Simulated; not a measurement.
## TlBr: single-point calculation

- system: TlBr (2 atoms in the cell)
- method: DFT PBE+D3(BJ), scalar-relativistic, plane waves, PAW, no spin polarisation

The structure derives from an entry of the Crystallography Open Database. Figures and captions count atoms from 1; the log counts them from 0 in places.

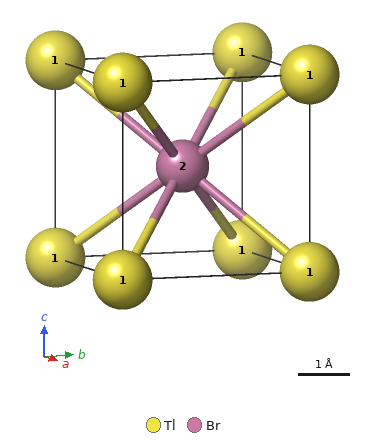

*The input geometry (ball-and-stick view of the cell of the calculation, seen slightly off an axis; atoms are numbered from 1 in the order of the input).*

Near neighbours in the crystal (not all of them lie inside the picture): Tl has 8 Br at 3.44 Å; Br has 8 Tl at 3.44 Å.

**The input**
```yaml
crystal:
  lattice:
    - [3.97, 0.0, 0.0]
    - [0.0, 3.97, 0.0]
    - [0.0, 0.0, 3.97]
  atoms:
    - { symbol: Tl, position: [0.0, 0.0, 0.0] }
    - { symbol: Br, position: [0.5, 0.5, 0.5] }
basis:
  ecutwfc: 420
kpoints:
  mp_grid: { grid: [8, 8, 8] }
hamiltonian:
  xc: pbe
  dispersion: d3bj
scf:
  occupations: { method: gaussian, width: 0.05 }
output:
  forces: true
  stress: true
  eigenvalues: true
```

Run on 1 thread of an Arm (aarch64) CPU, shared host.

Launched with:
```bash
dft run input.yaml --threads 1 --pin off --max-ram 1228MiB --backend cpu --events-out ev --progress --plain --runs-dir out
```

**What the program printed**
```
Engine: dft, aarch64-unknown-linux-gnu
Pseudopotentials: kind: paw
Pseudopotential: Tl, paw, valence charge 13, recommended cutoff 420 eV (normal), Tl.paw
Pseudopotential: Br, paw, valence charge 7, recommended cutoff 420 eV (normal), Br.paw
Functional definition: PBE
  parameter kappa = 0.804
  parameter beta = 0.06672455060314922
  exchange = pbe_x(kappa = kappa, mu = beta*pi^2/3)
  correlation = pbe_c(beta = beta)
Crystal: 2 atoms, lattice volume = 62.571 Å³
Basis set: ecut = 420 eV, 1237 PW (Γ), exchange–correlation on 54×54×54 points (8 copies of the dense FFT grid, shifted against one another)
Bands: 14, of which v1, the nominal top of the filled ones, is band 10 counted from 1 (9 counted from 0)
Symmetry: 48 space group operations
Space group: Pm-3m (ITA 221), of the structure as read, at distance tolerance 4.0e-5 Å
k-points: 35 of 512
Non-local potential: Tl, projectors of the file, l = 0: 2, l = 1: 2, l = 2: 2, l = 3: 1
Non-local potential: Br, projectors of the file, l = 0: 2, l = 1: 2, l = 2: 2
PAW form: soft (Blöchl's): semilocal exchange-correlation on the pseudo side does not see the compensation charge
PAW one-centre angular grid: Tl, 590 points (default); XC on 64 Gauss nodes
PAW one-centre angular grid: Br, 110 points (default); XC on 64 Gauss nodes
Initial density: superposition of atomic densities (neutral atoms: chi_scale 0, normalization atom), corrected by the library's trained network
Initial wavefunctions: pseudopotential atomic-orbital guess
Functional: x = pbe(κ = 0.804, μ = 0.2195149727645171), c = pbe(β = 0.06672455060314922)
SCF iter   1: F=—  HF=-14229.542846 eV  |F-HF|=—  |Δ(HF+E_count)|=         —  Δρ=6.36e-4  dr2=4.27e-4  ethr=1.77e-3  ⟨swp⟩=6.4  Hψ=2824  notcnv=0
preconditioner: auto → Resta (q_TF=auto, 2.256 Å⁻¹)  ε∞=3.6  [insulator: Δε(μ)=1.829 eV  Ē_g=13.057 eV  σ=0.050 eV  W_gap=1.00  n_scr=18 (ndim 8)  ℏωp=21.0 eV  f_vac=0.000  D(μ)=0.00/eV (n_scr^D=0)  ε∞_Penn≈3.6]
SCF iter   2: F=—  HF=-14229.542097 eV  |F-HF|=—  |Δ(HF+E_count)|=   7.49e-4  Δρ=7.38e-4  dr2=7.32e-4  ethr=2.13e-6  ⟨swp⟩=3.4  Hψ=1388  notcnv=0
SCF iter   3: F=—  HF=-14229.541988 eV  |F-HF|=—  |Δ(HF+E_count)|=   1.09e-4  Δρ=5.17e-4  dr2=3.69e-4  ethr=2.13e-6  ⟨swp⟩=1.0  Hψ=490  notcnv=0
SCF iter   4: F=—  HF=-14229.541909 eV  |F-HF|=—  |Δ(HF+E_count)|=   7.85e-5  Δρ=2.90e-4  dr2=1.12e-4  ethr=1.84e-6  ⟨swp⟩=1.0  Hψ=490  notcnv=0
SCF iter   5: F=—  HF=-14229.541879 eV  |F-HF|=—  |Δ(HF+E_count)|=   3.03e-5  Δρ=1.76e-4  dr2=2.87e-5  ethr=5.62e-7  ⟨swp⟩=1.4  Hψ=528  notcnv=0
SCF iter   6: F=—  HF=-14229.541908 eV  |F-HF|=—  |Δ(HF+E_count)|=   2.92e-5  Δρ=1.32e-4  dr2=1.67e-5  ethr=1.43e-7  ⟨swp⟩=2.0  Hψ=840  notcnv=0
SCF iter   7: F=—  HF=-14229.541904 eV  |F-HF|=—  |Δ(HF+E_count)|=   4.06e-6  Δρ=2.35e-5  dr2=2.26e-7  ethr=8.36e-8  ⟨swp⟩=2.0  Hψ=840  notcnv=0
SCF iter   8: F=—  HF=-14229.541905 eV  |F-HF|=—  |Δ(HF+E_count)|=   1.04e-6  Δρ=4.21e-5  dr2=2.56e-6  ethr=5.00e-10  ⟨swp⟩=6.0  Hψ=2593  notcnv=0
SCF iter   9: F=—  HF=-14229.541906 eV  |F-HF|=—  |Δ(HF+E_count)|=   4.93e-7  Δρ=5.23e-5  dr2=3.82e-6  ethr=1.13e-9  ⟨swp⟩=2.0  Hψ=721  notcnv=0
SCF iter  10: F=—  HF=-14229.541905 eV  |F-HF|=—  |Δ(HF+E_count)|=   1.09e-6  Δρ=1.05e-5  dr2=1.51e-7  ethr=1.13e-9  ⟨swp⟩=2.1  Hψ=843  notcnv=0
SCF iter  11: F=-14229.541905 eV  HF=-14229.541905 eV  |F-HF|=9.70e-10  |Δ(HF+E_count)|=   4.55e-8  Δρ=1.06e-6  dr2=1.40e-9  ethr=5.00e-10  ⟨swp⟩=4.3  Hψ=1694  notcnv=0
SCF 1 converged in 11 iterations: F = -14229.541905 eV  dr2 = 1.40e-9
  greatest PAW one-centre occupation: 0.967 electrons in one spin orbital (limit 2), on the Tl atom at site 0 (counted from 0), in its partial waves of l = 2
```

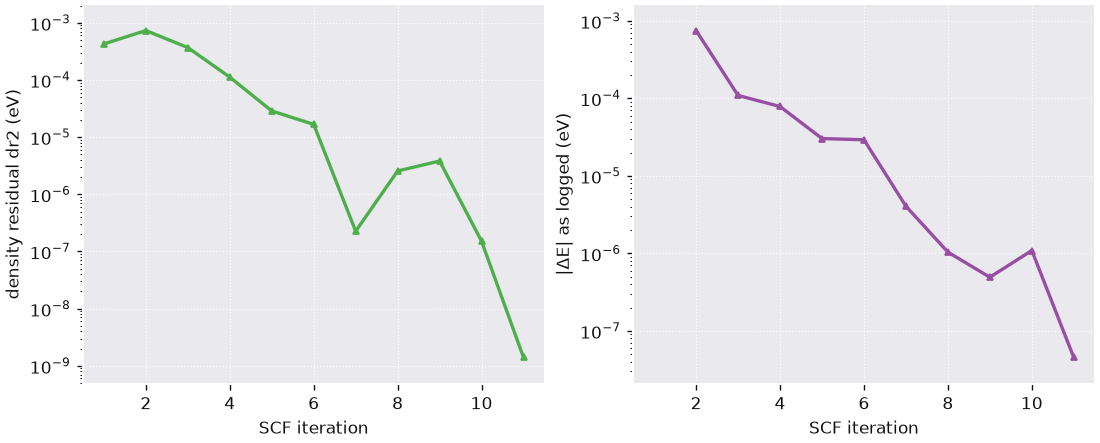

*Convergence of the self-consistent field: density residual dr2 and size of the energy change against the SCF iteration.*

The residual comes down, with one marked jump up, by a factor of about 10, at step 8.

```
SCF converged after 11 iterations
Free energy (F): -14229.541905 eV
Harris-Foulkes:  -14229.541905 eV  (|F-HF|=9.70e-10)
Internal energy: -14229.541905 eV  (E = F + TS)
E sigma→0 (E₀):  -14229.541905 eV
Fermi energy:    6.176546 eV
--- Per-component energies (eV) ---
  E_band       = -39.959731
  E_kinetic    = 464.838646
  E_local      = -1216.277164  (includes V_loc(G=0)·N_el)
  E_nonlocal   = 388.137526
  E_hartree    = 424.954887
  E_xc         = -495.669489
  E_vxc        = -245.864029  (∫ρ·V_xc dr)
  E_paw        = -12408.540327  (= ΣΔE_a)
  E_vpaw       = -280.704638  (= ΣTr[D̂ρ^β])
  E_aug_tail   = 0.000033  (compensation charges beyond the density's cutoff)
  E_ewald      = -1386.434133
  E_disp       = -0.551884  (pairwise vdW)
  E_smearing   = -0.000000  (= −TS)
  E_closure    = -0.000000  (closes the sum)
  Σ components = -14229.541905   (vs F -14229.541905, Δ=0.00e0)
--- Forces (eV/Å), atoms counted from 1 ---
  atom   1  Tl    -0.00000000     0.00000000    -0.00000000
  atom   2  Br     0.00000000     0.00000000    -0.00000000
  max |Σ_I F_I| component: 1.77e-30 eV/Å
--- Stress (GPa, compression-positive) ---
        0.122376       0.000000       0.000000
        0.000000       0.122376      -0.000000
        0.000000       0.000000       0.122376
  P = ⅓ Tr σ = 0.1224 GPa (1.224 kbar)
--- Band table (eV; the first three rows and the last of 35) ---
  k-point 0: bands = ["-8.5284", "-4.8716", "-4.8716", "-4.6913", "-4.6913", "-4.6913", "0.5946", "3.9160", "3.9160", "3.9160", "12.2439", "12.2439", "12.5096", "12.5096"]
  k-point 1: bands = ["-8.4948", "-4.8700", "-4.8518", "-4.7005", "-4.7005", "-4.6905", "0.4539", "3.9835", "3.9835", "4.0063", "11.0267", "12.2861", "12.2861", "12.3408"]
  k-point 2: bands = ["-8.4112", "-4.8662", "-4.8050", "-4.7226", "-4.7226", "-4.6885", "0.1226", "4.1554", "4.1554", "4.3139", "9.3396", "11.7534", "11.7534", "12.6181"]
  k-point 34: bands = ["-7.9779", "-4.8302", "-4.8302", "-4.8302", "-4.6346", "-4.6346", "2.5146", "3.2945", "3.2945", "3.2945", "7.3666", "7.3666", "7.3666", "18.1086"]
```

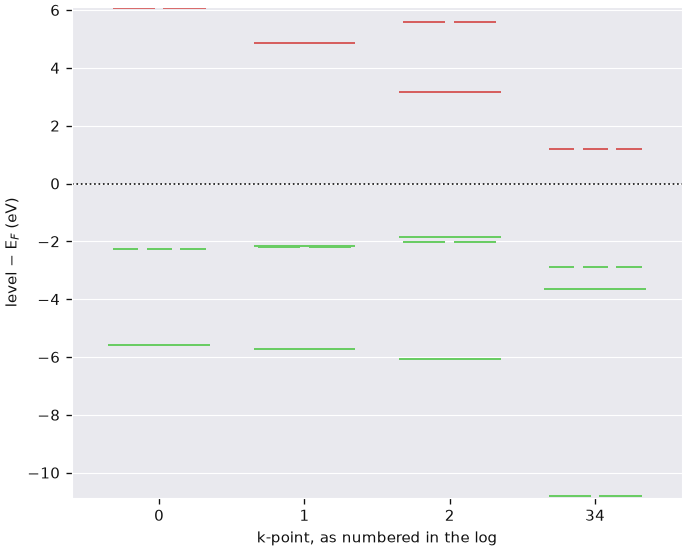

*Kohn–Sham levels near the Fermi level (dotted) at the few k-points that the log prints; levels within 0.02 eV of each other stand side by side.*

Among these points the highest filled and lowest empty levels are 3.05 eV apart; the gap on the full mesh, 1.84 eV, has an edge at a point that isn't printed.

**Results in brief**

```tsv
quantity	value
outcome	converged
space group (tolerance 0.01 Å)	Pm-3m (221)
electrons treated	20
free energy	−14229.5419 eV
Fermi energy	6.177 eV
gap on the k-point mesh	1.84 eV
pressure	0.12 GPa
largest force (length of the vector)	under 0.001 eV/Å
wall time	6.5 s
peak memory	0.31 GiB
```

Spin–orbit coupling is left out, which matters for Tl.
